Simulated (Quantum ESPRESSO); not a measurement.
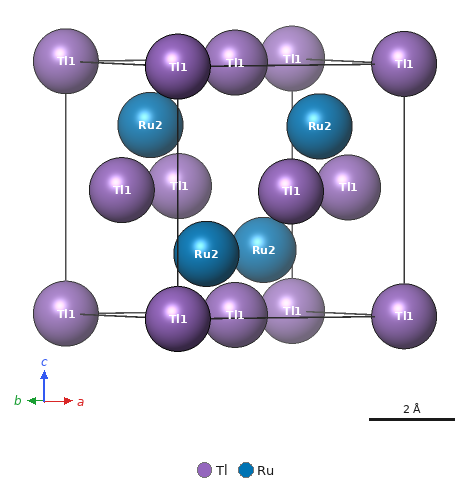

The structure (spheres-only view of the cell 4 times as large as that of the calculation, set on its symmetry axes, seen at an oblique angle; atoms are numbered from 1 in the order of the input). An atom can appear more than once, as a periodic image.

Relaxation of cell and atoms, with input and output: TlRu (part 1 of 2)

System: TlRu (F-43m, 2 atoms in the cell).
Method: Kohn-Sham DFT of a periodic cell, revPBE with rVV10, JTH 2.0 LDA, no spin polarisation (Quantum ESPRESSO 7.5).

The structure was made by swapping elements on the sites of another compound; it need not be a known phase.

Input file
```
&CONTROL
  calculation = 'vc-relax'
  prefix = 'pwscf'
  outdir = './tmp'
  pseudo_dir = './pseudo'
  tprnfor = .true.
  tstress = .true.
  disk_io = 'low'
  nstep = 40
  forc_conv_thr = 0.0004
  etot_conv_thr = 1d-05
/
&SYSTEM
  ibrav = 0
  nat = 2
  ntyp = 2
  ecutwfc = 36
  ecutrho = 216
  nbnd = 22
  input_dft = 'sla+pw+revx+pbc+vv10'
  occupations = 'smearing'
  smearing = 'fd'
  degauss = 0.01469973
/
&ELECTRONS
  conv_thr = 4d-10
  electron_maxstep = 120
  mixing_beta = 0.5
/
&IONS
  ion_dynamics = 'bfgs'
/
&CELL
  cell_dynamics = 'bfgs'
  press = 0
  press_conv_thr = 0.3
/
ATOMIC_SPECIES
Tl   204.3800 Tl.LDA_PW-JTH.UPF
Ru   101.0700 Ru.LDA_PW-JTH.UPF
CELL_PARAMETERS angstrom
   0.0000000000    3.0045068900    3.0045068900
   3.0045068900    0.0000000000    3.0045068900
   3.0045068900    3.0045068900    0.0000000000
ATOMIC_POSITIONS crystal
Tl     0.0000000000    0.0000000000    0.0000000000
Ru     0.7500000000    0.7500000000    0.7500000000
K_POINTS automatic
8 8 8 0 0 0
```

Hardware: 1 thread of Intel Xeon @ 2.90GHz (Ice Lake), 16 GiB of memory available, shared host.

Command:
```bash
OMP_NUM_THREADS=1 pw.x -in pw.in > pw.out
```

Log
```
This program is part of the open-source Quantum ESPRESSO suite
     for quantum simulation of materials; please cite
         "P. Giannozzi et al., J. Phys.:Condens. Matter 21 395502 (2009);
         "P. Giannozzi et al., J. Phys.:Condens. Matter 29 465901 (2017);
         "P. Giannozzi et al., J. Chem. Phys. 152 154105 (2020);
          URL
     in publications or presentations arising from this work. More details at

     file Tl.LDA_PW-JTH.UPF: wavefunction(s)  0S 6P 0P 5D 0D renormalized
     file Ru.LDA_PW-JTH.UPF: wavefunction(s)  4P 0P 4D 0D renormalized

     IMPORTANT: XC functional enforced from input :
     Exchange-correlation= SLA+PW+REVX+PBC+VV10
                           (   1   4   4   4  26   0   0)
     Any further DFT definition will be discarded
     Please, verify this is what you really want

     Message from routine setup:
     using ibrav=0 with symmetry is DISCOURAGED, use correct ibrav instead

     G-vector sticks info
     --------------------
     sticks:   dense  smooth     PW     G-vecs:    dense   smooth      PW
     Sum         955     649    199                19603    10777    1837

     Using Slab Decomposition

     bravais-lattice index     =            0
     lattice parameter (alat)  =       8.0295  a.u.
     unit-cell volume          =     366.0549 (a.u.)^3
     number of atoms/cell      =            2
     number of atomic types    =            2
     number of electrons       =        29.00
     number of Kohn-Sham states=           22
     kinetic-energy cutoff     =      36.0000  Ry
     charge density cutoff     =     216.0000  Ry
     scf convergence threshold =      4.0E-10
     mixing beta               =       0.5000
     number of iterations used =            8  plain     mixing
     energy convergence thresh.=      1.0E-05
     force convergence thresh. =      4.0E-04
     press convergence thresh. =      3.0E-01
     Exchange-correlation= SLA+PW+REVX+PBC+VV10
                           (   1   4   4   4  26   0   0)
     nstep                     =           40

     celldm(1)=   8.029474  celldm(2)=   0.000000  celldm(3)=   0.000000
     celldm(4)=   0.000000  celldm(5)=   0.000000  celldm(6)=   0.000000

     crystal axes: (cart. coord. in units of alat)
               a(1) = (   0.000000   0.707107   0.707107 )
               a(2) = (   0.707107   0.000000   0.707107 )
               a(3) = (   0.707107   0.707107   0.000000 )

     reciprocal axes: (cart. coord. in units 2 pi/alat)
               b(1) = ( -0.707107  0.707107  0.707107 )
               b(2) = (  0.707107 -0.707107  0.707107 )
               b(3) = (  0.707107  0.707107 -0.707107 )

     PseudoPot. # 1 for Tl read from file:
     Tl.LDA_PW-JTH.UPF
     Pseudo is Projector augmented-wave + core cor, Zval = 13.0
     Generated using ATOMPAW code
     Shape of augmentation charge: BESSEL
     Using radial grid of 1129 points,  6 beta functions with:
                l(1) =   0
                l(2) =   0
                l(3) =   1
                l(4) =   1
                l(5) =   2
                l(6) =   2
     Q(r) pseudized with 0 coefficients

     PseudoPot. # 2 for Ru read from file:
     Ru.LDA_PW-JTH.UPF
     Pseudo is Projector augmented-wave + core cor, Zval = 16.0
     Generated using ATOMPAW code
     Shape of augmentation charge: SINC**2
     Using radial grid of 1080 points,  6 beta functions with:
                l(1) =   0
                l(2) =   0
                l(3) =   1
                l(4) =   1
                l(5) =   2
                l(6) =   2
     Q(r) pseudized with 0 coefficients

     atomic species   valence    mass     pseudopotential
     Tl               13.00   204.38000     Tl( 1.00)
     Ru               16.00   101.07000     Ru( 1.00)

     24 Sym. Ops. (no inversion) found

   Cartesian axes

     site n.     atom                  positions (alat units)
         1        Tl     tau(   1) = (   0.0000000   0.0000000   0.0000000  )
         2        Ru     tau(   2) = (   1.0606602   1.0606602   1.0606602  )

     number of k points=    29  Fermi-Dirac smearing, width (Ry)=  0.0147
                       cart. coord. in units 2pi/alat
        k(    1) = (   0.0000000   0.0000000   0.0000000), wk =   0.0039062
        k(    2) = (   0.0883883   0.0883883  -0.0883883), wk =   0.0312500
        k(    3) = (   0.1767767   0.1767767  -0.1767767), wk =   0.0312500
        k(    4) = (   0.2651650   0.2651650  -0.2651650), wk =   0.0312500
        k(    5) = (  -0.3535534  -0.3535534   0.3535534), wk =   0.0156250
        k(    6) = (   0.1767767   0.0000000   0.0000000), wk =   0.0234375
        k(    7) = (   0.2651650   0.0883883  -0.0883883), wk =   0.0937500
        k(    8) = (   0.3535534   0.1767767  -0.1767767), wk =   0.0937500
        k(    9) = (  -0.2651650  -0.4419417   0.4419417), wk =   0.0937500
        k(   10) = (  -0.1767767  -0.3535534   0.3535534), wk =   0.0937500
        k(   11) = (  -0.0883883  -0.2651650   0.2651650), wk =   0.0937500
        k(   12) = (   0.0000000  -0.1767767   0.1767767), wk =   0.0468750
        k(   13) = (   0.3535534   0.0000000   0.0000000), wk =   0.0234375
        k(   14) = (   0.4419417   0.0883883  -0.0883883), wk =   0.0937500
        k(   15) = (  -0.1767767  -0.5303301   0.5303301), wk =   0.0937500
        k(   16) = (  -0.0883883  -0.4419417   0.4419417), wk =   0.0937500
        k(   17) = (   0.0000000  -0.3535534   0.3535534), wk =   0.0468750
        k(   18) = (   0.5303301  -0.0000000   0.0000000), wk =   0.0234375
        k(   19) = (  -0.0883883  -0.6187184   0.6187184), wk =   0.0937500
        k(   20) = (   0.0000000  -0.5303301   0.5303301), wk =   0.0468750
        k(   21) = (  -0.7071068   0.0000000   0.0000000), wk =   0.0117188
        k(   22) = (   0.3535534   0.1767767   0.0000000), wk =   0.0937500
        k(   23) = (  -0.2651650  -0.4419417   0.6187184), wk =   0.1875000
        k(   24) = (  -0.1767767  -0.3535534   0.5303301), wk =   0.0937500
        k(   25) = (  -0.1767767  -0.5303301   0.7071068), wk =   0.0937500
        k(   26) = (  -0.0883883  -0.4419417   0.6187184), wk =   0.1875000
        k(   27) = (   0.0000000  -0.3535534   0.5303301), wk =   0.0937500
        k(   28) = (  -0.7071068   0.1767767  -0.0000000), wk =   0.0468750
        k(   29) = (  -0.7071068   0.3535534   0.0000000), wk =   0.0234375

     Dense  grid:    19603 G-vectors     FFT dimensions: (  40,  40,  40)

     Smooth grid:    10777 G-vectors     FFT dimensions: (  32,  32,  32)

     Initial potential from superposition of free atoms

     starting charge      28.9959, renormalised to      29.0000

Carrying out rVV10 run using the following parameters:
Nqs =      20    Nr_points =    1024   r_max =   100.000
b_value =  6.30000    beta =  0.00901
     q_mesh =  0.00010000  0.00030000  0.00058939  0.00100810
               0.00161396  0.00249058  0.00375900  0.00559430
               0.00824984  0.01209221  0.01765183  0.02569619
               0.03733578  0.05417739  0.07854596  0.11380545
               0.16482331  0.23864234  0.34545298  0.50000000

Gradients computed in Reciprocal space

     Starting wfcs are   36 randomized atomic wfcs

     Self-consistent Calculation

     iteration #  1     ecut=    36.00 Ry     beta= 0.50
     Davidson diagonalization with overlap
     ethr =  1.00E-02,  avg # of iterations =  7.6

     Threshold (ethr) on eigenvalues was too large:
     Diagonalizing with lowered threshold

     Davidson diagonalization with overlap
     ethr =  7.22E-05,  avg # of iterations =  8.9

     total energy              =   -1268.86149749 Ry
     estimated scf accuracy    <       0.02282582 Ry

     iteration #  2     ecut=    36.00 Ry     beta= 0.50
     Davidson diagonalization with overlap
     ethr =  7.87E-05,  avg # of iterations =  2.0

     total energy              =   -1268.86325261 Ry
     estimated scf accuracy    <       0.00379836 Ry

     iteration #  3     ecut=    36.00 Ry     beta= 0.50
     Davidson diagonalization with overlap
     ethr =  1.31E-05,  avg # of iterations =  2.8

     total energy              =   -1268.86347994 Ry
     estimated scf accuracy    <       0.00539444 Ry

     iteration #  4     ecut=    36.00 Ry     beta= 0.50
     Davidson diagonalization with overlap
     ethr =  1.31E-05,  avg # of iterations =  1.2

     total energy              =   -1268.86433623 Ry
     estimated scf accuracy    <       0.00019369 Ry

     iteration #  5     ecut=    36.00 Ry     beta= 0.50
     Davidson diagonalization with overlap
     ethr =  6.68E-07,  avg # of iterations =  5.6

     total energy              =   -1268.86439979 Ry
     estimated scf accuracy    <       0.00001637 Ry

     iteration #  6     ecut=    36.00 Ry     beta= 0.50
     Davidson diagonalization with overlap
     ethr =  5.65E-08,  avg # of iterations =  4.7

     total energy              =   -1268.86440877 Ry
     estimated scf accuracy    <       0.00000071 Ry

     iteration #  7     ecut=    36.00 Ry     beta= 0.50
     Davidson diagonalization with overlap
     ethr =  2.45E-09,  avg # of iterations =  6.6

     total energy              =   -1268.86440941 Ry
     estimated scf accuracy    <       0.00000014 Ry

     iteration #  8     ecut=    36.00 Ry     beta= 0.50
     Davidson diagonalization with overlap
     ethr =  4.80E-10,  avg # of iterations =  3.3

     total energy              =   -1268.86440944 Ry
     estimated scf accuracy    <          9.6E-09 Ry

     iteration #  9     ecut=    36.00 Ry     beta= 0.50
     Davidson diagonalization with overlap
     ethr =  3.30E-11,  avg # of iterations =  5.8

     End of self-consistent calculation

          k = 0.0000 0.0000 0.0000 (  1363 PWs)   bands (ev):

   -62.0097 -32.0904 -32.0904 -32.0904  -1.5257  -1.5257  -1.5257  -1.4398
    -1.4398   1.6360   7.8953   7.8953   7.8953   9.1557   9.1557  15.9252
    17.7564  17.7564  17.7564  18.8692  18.8692  18.8692

          k = 0.0884 0.0884-0.0884 (  1345 PWs)   bands (ev):

   -62.0096 -32.0911 -32.0904 -32.0904  -1.5328  -1.5296  -1.5296  -1.4290
    -1.4290   1.8129   7.7745   7.9474   7.9474   9.1313   9.1313  14.9472
    16.8637  17.0245  17.0245  19.1971  19.5196  19.5196

          k = 0.1768 0.1768-0.1768 (  1339 PWs)   bands (ev):

   -62.0095 -32.0928 -32.0905 -32.0905  -1.5544  -1.5312  -1.5312  -1.4120
    -1.4120   2.2957   7.5391   8.0567   8.0567   9.1047   9.1047  12.6154
    16.0402  16.0402  16.8238  19.2604  19.8788  19.8788

          k = 0.2652 0.2652-0.2652 (  1344 PWs)   bands (ev):

   -62.0094 -32.0945 -32.0906 -32.0906  -1.5778  -1.5246  -1.5246  -1.4040
    -1.4040   2.8889   7.4326   8.1273   8.1273   9.1445   9.1445  10.6343
    15.2957  15.2957  16.7216  19.2033  19.7572  19.7572

          k =-0.3536-0.3536 0.3536 (  1350 PWs)   bands (ev):

   -62.0093 -32.0953 -32.0906 -32.0906  -1.5888  -1.5195  -1.5195  -1.4030
    -1.4030   3.1824   7.4881   8.1414   8.1414   9.1863   9.1863   9.7596
    15.0124  15.0124  16.6554  19.1692  19.6849  19.6849

          k = 0.1768 0.0000 0.0000 (  1335 PWs)   bands (ev):

   -62.0096 -32.0912 -32.0905 -32.0905  -1.5556  -1.5191  -1.5191  -1.4307
    -1.4229   1.8718   7.6987   7.9909   7.9909   9.1053   9.1324  15.3085
    16.0345  16.0345  17.5931  18.1886  20.3346  20.3711

          k = 0.2652 0.0884-0.0884 (  1340 PWs)   bands (ev):

   -62.0095 -32.0925 -32.0906 -32.0906  -1.5739  -1.5247  -1.5159  -1.4218
    -1.4047   2.2545   7.5022   8.0838   8.1160   9.0683   9.1070  13.4168
    15.0895  15.3752  17.4499  18.4093  19.8225  20.9106

          k = 0.3536 0.1768-0.1768 (  1339 PWs)   bands (ev):

   -62.0094 -32.0941 -32.0908 -32.0907  -1.5801  -1.5380  -1.5130  -1.4106
    -1.3930   2.8244   7.4049   8.1240   8.2113   9.1273   9.1308  11.2406
    14.4889  14.5767  17.1011  19.4791  20.0682  20.7776

          k =-0.2652-0.4419 0.4419 (  1339 PWs)   bands (ev):

   -62.0093 -32.0950 -32.0911 -32.0907  -1.5858  -1.5343  -1.5161  -1.4057
    -1.3904   3.2452   7.5379   8.1074   8.2148   9.1769   9.2690   9.8384
    13.8809  14.4225  16.9699  19.3446  20.4150  21.1239

          k =-0.1768-0.3536 0.3536 (  1341 PWs)   bands (ev):

   -62.0093 -32.0948 -32.0911 -32.0906  -1.5809  -1.5293  -1.5257  -1.4048
    -1.3925   3.1459   7.5496   8.0640   8.1777   9.1394   9.2470  10.2020
    13.6013  14.9677  17.1280  19.1119  20.1237  21.4663

          k =-0.0884-0.2652 0.2652 (  1342 PWs)   bands (ev):

   -62.0094 -32.0935 -32.0910 -32.0905  -1.5634  -1.5427  -1.5222  -1.4078
    -1.4014   2.6253   7.4902   8.0809   8.1085   9.0803   9.1569  11.9400
    13.8313  15.9719  17.5607  18.7485  19.9521  20.8333

          k = 0.0000-0.1768 0.1768 (  1349 PWs)   bands (ev):

   -62.0096 -32.0920 -32.0906 -32.0904  -1.5475  -1.5426  -1.5196  -1.4185
    -1.4169   2.0933   7.6243   8.0074   8.0328   9.0917   9.1205  14.0344
    14.6796  17.0293  17.6218  18.6650  19.5012  20.0631

          k = 0.3536 0.0000 0.0000 (  1331 PWs)   bands (ev):

   -62.0095 -32.0932 -32.0907 -32.0907  -1.6046  -1.5062  -1.5062  -1.4350
    -1.3830   2.5177   7.2915   8.2859   8.2859   8.9983   9.0755  13.6894
    14.0613  14.0613  16.6478  17.3527  21.9895  22.0322

          k = 0.4419 0.0884-0.0884 (  1329 PWs)   bands (ev):

   -62.0093 -32.0943 -32.0910 -32.0908  -1.6139  -1.5160  -1.5017  -1.4330
    -1.3657   2.9920   7.1751   8.3932   8.4426   9.0707   9.0813  11.8853
    13.2489  13.3746  16.7354  17.8455  21.6986  22.3922

          k =-0.1768-0.5303 0.5303 (  1328 PWs)   bands (ev):

   -62.0093 -32.0949 -32.0917 -32.0909  -1.6035  -1.5374  -1.5055  -1.4209
    -1.3619   3.4189   7.3260   8.4034   8.4341   9.1524   9.3722  10.1498
    12.3720  13.2821  16.7735  19.6705  21.1742  22.0177

          k =-0.0884-0.4419 0.4419 (  1335 PWs)   bands (ev):

   -62.0093 -32.0946 -32.0921 -32.0908  -1.5867  -1.5427  -1.5211  -1.4117
    -1.3690   3.4700   7.6429   8.1971   8.3347   9.1431   9.3011  10.0684
    11.7924  13.8704  16.9728  20.4682  21.4935  22.0286

          k = 0.0000-0.3536 0.3536 (  1340 PWs)   bands (ev):

   -62.0093 -32.0941 -32.0918 -32.0906  -1.5709  -1.5380  -1.5345  -1.4066
    -1.3838   3.1106   7.6516   7.9430   8.2178   9.0885   9.2731  11.2959
    11.9320  14.9257  17.3730  19.5853  20.9483  21.2719

          k = 0.5303-0.0000 0.0000 (  1339 PWs)   bands (ev):

   -62.0093 -32.0952 -32.0910 -32.0910  -1.6357  -1.4937  -1.4937  -1.4618
    -1.3428   3.3282   6.9677   8.7449   8.7449   9.0026   9.0179  11.6068
    12.5104  12.5104  16.2857  16.9567  23.9278  23.9280

          k =-0.0884-0.6187 0.6187 (  1335 PWs)   bands (ev):

   -62.0092 -32.0956 -32.0914 -32.0910  -1.6324  -1.5147  -1.4942  -1.4497
    -1.3359   3.6351   7.0049   8.7565   8.8135   9.1157   9.3354  10.5287
    11.6344  12.2661  16.5016  17.6311  23.5536  23.9220

          k = 0.0000-0.5303 0.5303 (  1334 PWs)   bands (ev):

   -62.0092 -32.0951 -32.0921 -32.0909  -1.6118  -1.5373  -1.5052  -1.4278
    -1.3468   3.6853   7.3011   8.5558   8.8845   9.1617   9.3085  10.0030
    11.0037  12.8116  16.6987  19.5907  22.4241  22.9228

          k =-0.7071 0.0000 0.0000 (  1338 PWs)   bands (ev):

   -62.0092 -32.0961 -32.0911 -32.0911  -1.6433  -1.4889  -1.4889  -1.4786
    -1.3258   3.7425   6.8632   8.9938   9.0463   9.0463   9.2001  10.4726
    11.8318  11.8318  16.2024  16.8831  25.5705  25.9331

          k = 0.3536 0.1768 0.0000 (  1341 PWs)   bands (ev):

   -62.0094 -32.0935 -32.0911 -32.0906  -1.5883  -1.5255  -1.5166  -1.4171
    -1.3883   2.6875   7.3767   8.1511   8.2501   9.0464   9.1435  12.5226
    13.1068  14.9099  17.8235  18.1759  19.9578  21.6987

          k =-0.2652-0.4419 0.6187 (  1337 PWs)   bands (ev):

   -62.0093 -32.0944 -32.0916 -32.0907  -1.5872  -1.5376  -1.5204  -1.4074
    -1.3794   3.1992   7.4658   8.0720   8.3888   9.0766   9.2948  10.7449
    12.5438  14.0035  17.7081  19.1298  20.3328  21.8921

          k =-0.1768-0.3536 0.5303 (  1324 PWs)   bands (ev):

   -62.0093 -32.0948 -32.0918 -32.0908  -1.5862  -1.5401  -1.5233  -1.4031
    -1.3772   3.4405   7.6575   8.0029   8.4781   9.0997   9.4726   9.7235
    12.5028  13.5374  17.5990  19.2526  21.8066  22.3222

          k =-0.1768-0.5303 0.7071 (  1330 PWs)   bands (ev):

   -62.0093 -32.0949 -32.0915 -32.0910  -1.6170  -1.5183  -1.5121  -1.4275
    -1.3535   3.3973   7.1690   8.3717   8.7565   8.9890   9.3119  11.0794
    11.8950  12.7220  17.3661  17.9531  21.3642  23.7647

          k =-0.0884-0.4419 0.6187 (  1333 PWs)   bands (ev):

   -62.0092 -32.0949 -32.0922 -32.0910  -1.6035  -1.5376  -1.5212  -1.4108
    -1.3562   3.6422   7.4130   8.2719   8.8637   9.0759   9.5914   9.9996
    11.2980  12.4091  17.7084  19.6349  20.7153  22.6557

          k = 0.0000-0.3536 0.5303 (  1336 PWs)   bands (ev):

   -62.0092 -32.0945 -32.0924 -32.0909  -1.5890  -1.5425  -1.5290  -1.4023
    -1.3680   3.5495   7.6401   8.0159   8.7380   9.0074   9.3969  10.4734
    11.1151  13.0233  18.0252  19.7223  20.8410  22.1407

          k =-0.7071 0.1768-0.0000 (  1334 PWs)   bands (ev):
```

Run time: the Quantum ESPRESSO run behind this (2 atoms in its input) took 3 min of wall time on one thread of Intel Xeon Platinum 8375C (Ice Lake). The machine was shared with other jobs, which can slow a run.
